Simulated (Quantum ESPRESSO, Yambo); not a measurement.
# BP (P6_3mc): Bethe-Salpeter spectra with Yambo, part 2 of 4

Aim: follow the lowest exciton of BP (P6_3mc) as the mesh is refined.

Quantum ESPRESSO 7.5 and Yambo 5.3.0; LDA and many-body steps on it, plane waves. Known limits of the many-body steps: not at the basis limit; coarse k mesh; bindings not settled in the k mesh.

So far. Step 4 (Screening and self-energy, 6×6×4 mesh, 76 bands …): The gap on the mesh goes from 0.92 eV to 1.70 eV, a correction of +0.77 eV. Step 5 (Excitons): The lowest state lies at 3.340 eV, 0.214 eV under the direct gap.

## 6. Levels from G0W0

This step: Bethe-Salpeter equation on LDA with G0W0 levels, plane waves, norm-conserving pseudopotentials.

File bse4.in:

```
optics
bss
bse
em1s
dipoles
rim_cut
RandQpts= 1000000
RandGvec= 1 RL
Chimod= "HARTREE"
BSKmod= "SEX"
BSEmod= "resonant"
BSSmod= "d"
BSENGexx= 30 Ry
BSENGBlk= 6 Ry
% BSEQptR
 1 | 1 |
%
% BSEBands
 4 | 13 |
%
% BEnRange
 0 | 7 | eV
%
% BDmRange
 0.1 | 0.1 | eV
%
BEnSteps= 141
% BLongDir
 1 | 0 | 0 |
%
% BndsRnXs
 1 | 39 |
%
NGsBlkXs= 6 Ry
% LongDrXs
 1 | 1 | 1 |
%
KfnQPdb= "E < ./gw1/ndb.QP"
WRbsWF
```

On the command line:

```sh
$ OMP_NUM_THREADS=1 mpirun -n 4 yambo -F bse4.in -J bse4,bse3_W -C bse4 > bse4.log
```

The program printed:

```text
 Yambo, version 5.3.0

 [02] CORE Variables Setup
 =========================

  [... cell, symmetries and grids as in the set-up ...]

  [02.05] Energies & Occupations
  ==============================

  [X] === General ===
  [X] Electronic Temperature                        :  0.000000  0.000000 [eV K]
  [X] Bosonic    Temperature                        :  0.000000  0.000000 [eV K]
  [X] Finite Temperature mode                       : no
  [X] El. density                                   :  0.34356E+24 [cm-3]
  [X] Fermi Level                                   :  9.373472 [eV]

  [X] === Gaps and Widths ===
  [X] Conduction Band Min                           :  0.924998 [eV]
  [X] Valence Band Max                              :  0.000000 [eV]
  [X] Filled Bands                                  :   8
  [X] Empty Bands                                   :    9   76
  [X] Direct Gap                                    :  2.729510 [eV]
  [X] Direct Gap localized at k                     :  1
  [X] Indirect Gap                                  :  0.924998 [eV]
  [X] Indirect Gap between kpts                     :   1  19
  [X] Last valence band width                       :  4.813352 [eV]
  [X] 1st conduction band width                     :  2.849496 [eV]

 [03] Transferred momenta grid and indexing
 ==========================================

 IBZ Q-points                                      :  24
 BZ  Q-points                                      :  144

 K/Q-points units:
 rlu = crystal or reduced units; cc = cartesian coordinates; iku = interal k-units

 Q [ 1]         [rlu]:  0.000000  0.000000  0.000000
 Q [ 2]         [rlu]:  0.000000  0.000000  0.250000
 Q [ 3]         [rlu]:  0.000000  0.000000 -0.500000
[...]
[K+QP] === Gaps and Widths ===
  [K+QP] Conduction Band Min                        :  1.699698 [eV]
  [K+QP] Valence Band Max                           : -0.359423E-5 [eV]
  [K+QP] Filled Bands                               :   8
  [K+QP] Empty Bands                                :    9   76
  [K+QP] Direct Gap                                 :  3.554622 [eV]
  [K+QP] Direct Gap localized at k                  :  1
  [K+QP] Indirect Gap                               :  1.699701 [eV]
  [K+QP] Indirect Gap between kpts                  :   1  19
  [K+QP] Last valence band width                    :  5.043318 [eV]
  [K+QP] 1st conduction band width                  :  2.967706 [eV]

  [coarse-grid] Minimum Bare Gap        [ev]:  0.924998
  [coarse-grid] Minimum Gap Correction  [ev]:  0.774703

  Eqp @ K [ 1]
   -15.8878     -12.6459     -9.49304     -2.25019     -2.25015    -0.447392      0.00000    -0.359423E-5
    3.55462   3.55453   4.02660   4.01828   6.72546   6.72546   8.73531  10.25479
  Eqp @ K [ 2]
  -15.57834 -13.53717  -8.02972  -2.37377  -2.01760  -2.01757  -0.49553  -0.49553
[...]
Eqp @ K [ 3]
[...]
Eqp @ K [ 8]
[...]
Eqp @ K [ 9]
[...]
[... 5 further rows ...]
    2.34313   4.02838   4.31467   6.38055   7.55881   8.83341  10.19478  11.33097
    3.52657   4.75001   4.90845   6.54291   6.87189   9.29783  10.12460  11.22100

 [06] Dipoles
 ============

  [06.01] Setup: observables and procedures
  =========================================

  [WARNING] [r,Vnl^pseudo] included in position and velocity dipoles.

  [WARNING] In case H contains other non local terms, these are neglected

 [07] Static Dielectric Matrix
 =============================

    [08.01.05.02] Main kernel loop
    ==============================

    [08.01.05.03] Wave-Function Phases
    ==================================

    [BSE] WF phases found       :  76.49306 [o/o]

   [08.01.06] BSE solver(s) @q1
   ============================

   [08.01.07] Diago Solver @q1
   ===========================

 [11] Game Over & Game summary
```

This step gave:

```
transitions in the window                                      : 3600
direct gap of the transition levels                            : 3.555 eV
lowest state                                                   : 3.342 eV
first strong exciton (over a fiftieth of the strongest listed) : 3.796 eV
binding of the lowest state below the direct gap               : 0.2120 eV
Coulomb term of one mesh cell                                  : 0.2238 eV
```

The binding is 0.95 times the screened Coulomb term of one mesh cell (0.22 eV), so it is not shown settled.

The lowest state lies at 3.342 eV, 0.212 eV under the direct gap.

The ε₂ has structure finer than the step of the table below, so its rows give means over 0.5 eV, whole bins alone (the curve runs from 0 to 7 eV). Peaks (eV: height): BSE 5.60: 90.6; no electron-hole interaction 6.20: 58.4, 6.55: 44.0.

Field along x; broadening 0.1 eV; transition window only. Limits: finite bands, cutoff and mesh; exciton not shown settled in the k mesh. Table of ε₂ by photon energy; means over each step:

```
photon energy (eV)     BSE  no electron-hole interaction
               0.5  0.0814                        0.0649
               1.0  0.0992                        0.0774
               1.5   0.124                        0.0941
               2.0   0.160                         0.117
               2.5   0.217                         0.151
               3.0   0.322                         0.206
               3.5   0.792                         0.332
               4.0    1.80                          1.14
               4.5    2.52                          1.01
               5.0    8.54                          3.14
               5.5    49.6                          5.33
               6.0    33.2                          39.1
               6.5    19.7                          40.2
```

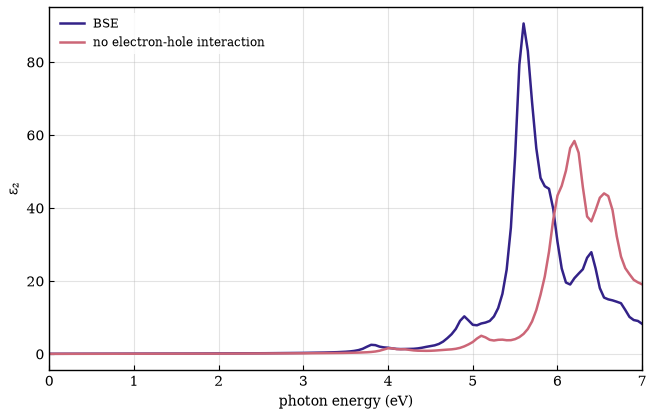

ε₂, plotted against photon energy.

The program warns that the window of bands cuts a degenerate level, which breaks the symmetry of states and spectrum.

## 7. Triplet (no exchange term)

This step: Bethe-Salpeter equation on LDA with a scissors shift, plane waves, norm-conserving pseudopotentials.

bse5.in, as its differences from bse4.in of step 6:

```diff
@@ -12,3 +12,3 @@
 BSSmod= "d"
-BSENGexx= 30 Ry
+BSENGexx= 1 RL
 BSENGBlk= 6 Ry
@@ -37,3 +37,5 @@
 %
-KfnQPdb= "E < ./gw1/ndb.QP"
+% KfnQP_E
+ 0.825 | 1.0 | 1.0 |
+%
 WRbsWF
```

On the command line:

```sh
$ OMP_NUM_THREADS=1 mpirun -n 4 yambo -F bse5.in -J bse5,bse3_W -C bse5 > bse5.log
```

The program printed:

```text
 Yambo, version 5.3.0

 [02] CORE Variables Setup
 =========================

  [... cell, symmetries and grids as in the set-up ...]

  [02.05] Energies & Occupations
  ==============================

  [X] === General ===
  [X] Electronic Temperature                        :  0.000000  0.000000 [eV K]
  [X] Bosonic    Temperature                        :  0.000000  0.000000 [eV K]
  [X] Finite Temperature mode                       : no
  [X] El. density                                   :  0.34356E+24 [cm-3]
  [X] Fermi Level                                   :  9.373472 [eV]

  [X] === Gaps and Widths ===
  [X] Conduction Band Min                           :  0.924998 [eV]
  [X] Valence Band Max                              :  0.000000 [eV]
  [X] Filled Bands                                  :   8
  [X] Empty Bands                                   :    9   76
  [X] Direct Gap                                    :  2.729510 [eV]
  [X] Direct Gap localized at k                     :  1
  [X] Indirect Gap                                  :  0.924998 [eV]
  [X] Indirect Gap between kpts                     :   1  19
  [X] Last valence band width                       :  4.813352 [eV]
  [X] 1st conduction band width                     :  2.849496 [eV]

 [03] Transferred momenta grid and indexing
 ==========================================

 IBZ Q-points                                      :  24
 BZ  Q-points                                      :  144

 K/Q-points units:
 rlu = crystal or reduced units; cc = cartesian coordinates; iku = interal k-units

 Q [ 1]         [rlu]:  0.000000  0.000000  0.000000
 Q [ 2]         [rlu]:  0.000000  0.000000  0.250000
 Q [ 3]         [rlu]:  0.000000  0.000000 -0.500000
[...]
[K+QP] === Gaps and Widths ===
  [K+QP] Conduction Band Min                        :  1.749998 [eV]
  [K+QP] Valence Band Max                           :  0.000000 [eV]
  [K+QP] Filled Bands                               :   8
  [K+QP] Empty Bands                                :    9   76
  [K+QP] Direct Gap                                 :  3.554510 [eV]
  [K+QP] Direct Gap localized at k                  :  1
  [K+QP] Indirect Gap                               :  1.749998 [eV]
  [K+QP] Indirect Gap between kpts                  :   1  19
  [K+QP] Last valence band width                    :  4.813352 [eV]
  [K+QP] 1st conduction band width                  :  2.849496 [eV]

  [coarse-grid] Minimum Bare Gap        [ev]:  0.924998
  [coarse-grid] Minimum Gap Correction  [ev]:  0.825000

  Eqp @ K [ 1]
   -15.7450     -12.5032     -9.35030     -2.10744     -2.10744    -0.436521    -0.559862E-8   0.00000
    3.55451   3.55451   3.99957   4.03436   6.56680   6.56680   8.57665  10.09613
  Eqp @ K [ 2]
  -15.46945 -13.42827  -7.92082  -2.26487  -1.89007  -1.89007  -0.46930  -0.46930
[...]
Eqp @ K [ 3]
[...]
Eqp @ K [ 8]
[...]
Eqp @ K [ 9]
[...]
[... 5 further rows ...]
    2.39248   3.98715   4.27294   6.24802   7.43950   8.71410  10.07547  11.21166
    3.53470   4.70651   4.82818   6.44114   6.76086   9.18680  10.01358  11.10998

 [06] Dipoles
 ============

  [06.01] Setup: observables and procedures
  =========================================

  [WARNING] [r,Vnl^pseudo] included in position and velocity dipoles.

  [WARNING] In case H contains other non local terms, these are neglected

 [07] Static Dielectric Matrix
 =============================

    [08.01.05.02] Main kernel loop
    ==============================

    [08.01.05.03] Wave-Function Phases
    ==================================

    [BSE] WF phases found       :  76.49306 [o/o]

   [08.01.06] BSE solver(s) @q1
   ============================

   [08.01.07] Diago Solver @q1
   ===========================

 [11] Game Over & Game summary
```

The lowest triplet lies at 3.331 eV; without spin-orbit coupling triplets are dark, so no spectrum is read.

The program warns that the window of bands cuts a degenerate level, which breaks the symmetry of states and spectrum.

## 8. Field along z

File bse6.in:

```
optics
bss
bse
em1s
dipoles
rim_cut
RandQpts= 1000000
RandGvec= 1 RL
Chimod= "HARTREE"
BSKmod= "SEX"
BSEmod= "resonant"
BSSmod= "h"
BSENGexx= 30 Ry
BSENGBlk= 6 Ry
% BSEQptR
 1 | 1 |
%
% BSEBands
 3 | 14 |
%
% BEnRange
 0 | 9 | eV
%
% BDmRange
 0.1 | 0.1 | eV
%
BEnSteps= 181
% BLongDir
 0 | 0 | 1 |
%
% BndsRnXs
 1 | 39 |
%
NGsBlkXs= 6 Ry
% LongDrXs
 1 | 1 | 1 |
%
% KfnQP_E
 0.825 | 1.0 | 1.0 |
%
BSHayTrs= -0.02
```

On the command line:

```sh
$ OMP_NUM_THREADS=1 mpirun -n 4 yambo -F bse6.in -J bse6,bse3_W -C bse6 > bse6.log
```

The program printed:

```text
 Yambo, version 5.3.0

 [02] CORE Variables Setup
 =========================

  [... cell, symmetries and grids as in the set-up ...]

  [02.05] Energies & Occupations
  ==============================

  [X] === General ===
  [X] Electronic Temperature                        :  0.000000  0.000000 [eV K]
  [X] Bosonic    Temperature                        :  0.000000  0.000000 [eV K]
  [X] Finite Temperature mode                       : no
  [X] El. density                                   :  0.34356E+24 [cm-3]
[...]
============================

   [08.01.07] Haydock Solver in the optics basis @q1 using the hermitian scheme
   ============================================================================

   Accuracy (requested)      : -0.020000 [o/o]

   [WARNING] [EPS_extend] Possible inaccuracy in the EPS prolungation

   [WARNING] [EPS_extend] Possible inaccuracy in the EPS prolungation

   [WARNING] [EPS_extend] Possible inaccuracy in the EPS prolungation

[...]
[WARNING] [EPS_extend] Possible inaccuracy in the EPS prolungation

   [WARNING] [EPS_extend] Possible inaccuracy in the EPS prolungation
   Iterations                :  113

 [11] Game Over & Game summary
```

This step gave:

```yaml
transitions_in_the_window: 5184
direct_gap_of_the_transition_levels: 3.555 eV
```

## 9. Beyond Tamm-Dancoff

File bse7.in:

```
optics
bss
bse
em1s
dipoles
rim_cut
RandQpts= 1000000
RandGvec= 1 RL
Chimod= "HARTREE"
BSKmod= "SEX"
BSEmod= "coupling"
BSSmod= "d"
BSENGexx= 30 Ry
BSENGBlk= 6 Ry
% BSEQptR
 1 | 1 |
%
% BSEBands
 5 | 12 |
%
% BEnRange
 0 | 7 | eV
%
% BDmRange
 0.1 | 0.1 | eV
%
BEnSteps= 141
% BLongDir
 1 | 0 | 0 |
%
% BndsRnXs
 1 | 39 |
%
NGsBlkXs= 6 Ry
% LongDrXs
 1 | 1 | 1 |
%
% KfnQP_E
 0.825 | 1.0 | 1.0 |
%
WRbsWF
```

On the command line:

```sh
$ OMP_NUM_THREADS=1 mpirun -n 4 yambo -F bse7.in -J bse7,bse3_W -C bse7 > bse7.log
```

The program printed:

```text
 Yambo, version 5.3.0

 [02] CORE Variables Setup
 =========================

  [... cell, symmetries and grids as in the set-up ...]

  [02.05] Energies & Occupations
  ==============================

  [X] === General ===
  [X] Electronic Temperature                        :  0.000000  0.000000 [eV K]
  [X] Bosonic    Temperature                        :  0.000000  0.000000 [eV K]
  [X] Finite Temperature mode                       : no
  [X] El. density                                   :  0.34356E+24 [cm-3]
[...]
=========================================

  [WARNING] [r,Vnl^pseudo] included in position and velocity dipoles.

  [WARNING] In case H contains other non local terms, these are neglected

 [07] Static Dielectric Matrix
 =============================

    [08.01.05.02] Main kernel loop
    ==============================

    [08.01.05.03] Wave-Function Phases
    ==================================

    [BSE] WF phases found       :  76.38889 [o/o]

   [08.01.06] BSE solver(s) @q1
   ============================

   [08.01.07] Diago Solver @q1
   ===========================

   [WARNING] Parallel non-herm diag not yet implemented. Switching to LK

 [11] Game Over & Game summary
```

Numbers from this step:

* transitions in the window: 2304
* direct gap of the transition levels: 3.555 eV
* lowest state: 3.341 eV
* first strong exciton (over a fiftieth of the strongest listed): 3.785 eV
* binding of the lowest state below the direct gap: 0.2138 eV
* Coulomb term of one mesh cell: 0.2238 eV

The binding is 0.96 times the screened Coulomb term of one mesh cell (0.22 eV), so it is not shown settled.

The lowest state lies at 3.341 eV, 0.214 eV under the direct gap.

The ε₂ has structure finer than the step of the table below, so its rows give means over 0.5 eV, whole bins alone (the curve runs from 0 to 7 eV). Peaks (eV: height): BSE 5.45: 89.7; no electron-hole interaction 6.05: 58.9.

Field along x; broadening 0.1 eV; transition window only. Limits: finite bands, cutoff and mesh; exciton not shown settled in the k mesh. The ε₂ by photon energy; means over each step:

```
photon energy (eV)     BSE  no electron-hole interaction
               0.5  0.0231                        0.0176
               1.0  0.0486                        0.0367
               1.5  0.0796                        0.0591
               2.0   0.121                        0.0877
               2.5   0.184                         0.128
               3.0   0.299                         0.191
               3.5   0.827                         0.333
               4.0    1.79                          1.18
               4.5    3.39                          1.14
               5.0    10.5                          3.74
               5.5    56.2                          9.36
               6.0    24.0                          47.0
               6.5    13.2                          32.2
```

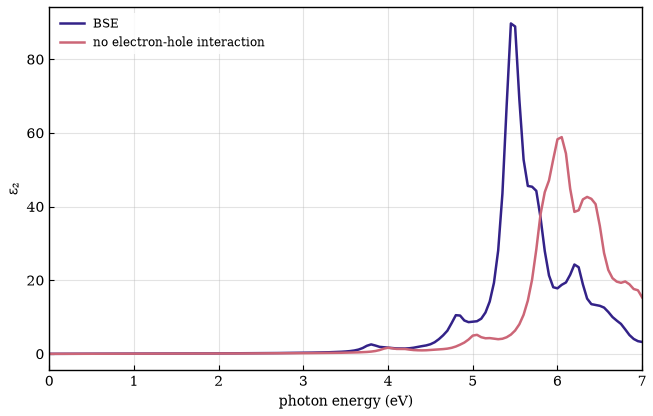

ε₂ against photon energy.

The program warns that the window of bands cuts a degenerate level, which breaks the symmetry of states and spectrum.

## 10. Finite momentum (q 2)

bse8.in, as its differences from bse7.in of step 9:

```diff
@@ -10,3 +10,3 @@
 BSKmod= "SEX"
-BSEmod= "coupling"
+BSEmod= "resonant"
 BSSmod= "d"
@@ -15,6 +15,6 @@
 % BSEQptR
- 1 | 1 |
+ 2 | 2 |
 %
 % BSEBands
- 5 | 12 |
+ 5 | 13 |
 %
```

On the command line:

```sh
$ OMP_NUM_THREADS=1 mpirun -n 4 yambo -F bse8.in -J bse8,bse3_W -C bse8 > bse8.log
```

The program printed:

```text
 Yambo, version 5.3.0

 [02] CORE Variables Setup
 =========================

  [... cell, symmetries and grids as in the set-up ...]

  [02.05] Energies & Occupations
  ==============================

  [X] === General ===
  [X] Electronic Temperature                        :  0.000000  0.000000 [eV K]
  [X] Bosonic    Temperature                        :  0.000000  0.000000 [eV K]
  [X] Finite Temperature mode                       : no
  [X] El. density                                   :  0.34356E+24 [cm-3]
[...]
[06] Dipoles
 ============

  [06.01] Setup: observables and procedures
  =========================================

  [WARNING] [r,Vnl^pseudo] included in position and velocity dipoles.

  [WARNING] In case H contains other non local terms, these are neglected

 [07] Static Dielectric Matrix
 =============================

    [08.01.05.02] Main kernel loop
    ==============================

    [08.01.05.03] Wave-Function Phases
    ==================================

    [BSE] WF phases found       :  76.19599 [o/o]

   [08.01.06] BSE solver(s) @q2
   ============================

   [08.01.07] Diago Solver @q2
   ===========================

 [11] Game Over & Game summary
```

Numbers from this step:

* transitions in the window: 2880
* lowest state: 3.603 eV
* first strong exciton (over a fiftieth of the strongest listed): 3.795 eV

The lowest state lies at 3.603 eV.

The ε₂ has structure finer than the step of the table below, so its rows give means over 0.5 eV, whole bins alone (the curve runs from 0 to 7 eV). Peaks (eV: height): BSE 6.40: 59.2; no electron-hole interaction 6.80: 40.9.

Longitudinal response along q; broadening 0.1 eV; transition window only; momentum transfer q number 2. Limits: finite bands, cutoff and mesh; exciton not shown settled in the k mesh. ε₂ against photon energy; means over each step:

```
photon energy (eV)     BSE  no electron-hole interaction
               0.5  0.0579                        0.0466
               1.0  0.0701                        0.0552
               1.5  0.0870                        0.0668
               2.0   0.112                        0.0831
               2.5   0.153                         0.108
               3.0   0.239                         0.152
               3.5   0.785                         0.280
               4.0    2.73                          1.67
               4.5    2.08                          1.26
               5.0    5.13                          2.71
               5.5    11.6                          4.19
               6.0    16.1                          7.91
               6.5    33.3                          16.8
```

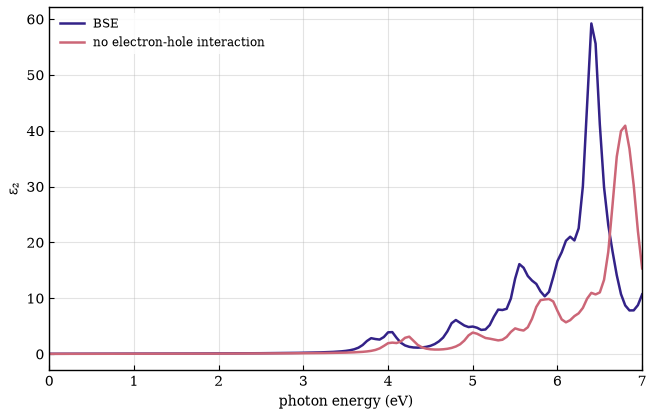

ε₂, plotted against photon energy.

The program warns that the window of bands cuts a degenerate level, which breaks the symmetry of states and spectrum.

[end of part 2 of 4]

[Paths, hosts, dates, memory and timing lines, banners, echoed tables and standing remarks are left out of the program output.]

[Logs are printed without paths, hosts, clocks, repeated set-up lines and the standing remarks that a program may print on its own settings, such as how far it seeks lower states.]

[Runs of the session that timed out or met a known fault of the program may be left out.]

[Hosts, paths, dates, database ids (printed as entryN), source tags and the programs' standing remarks are cut or masked in the printed files.]
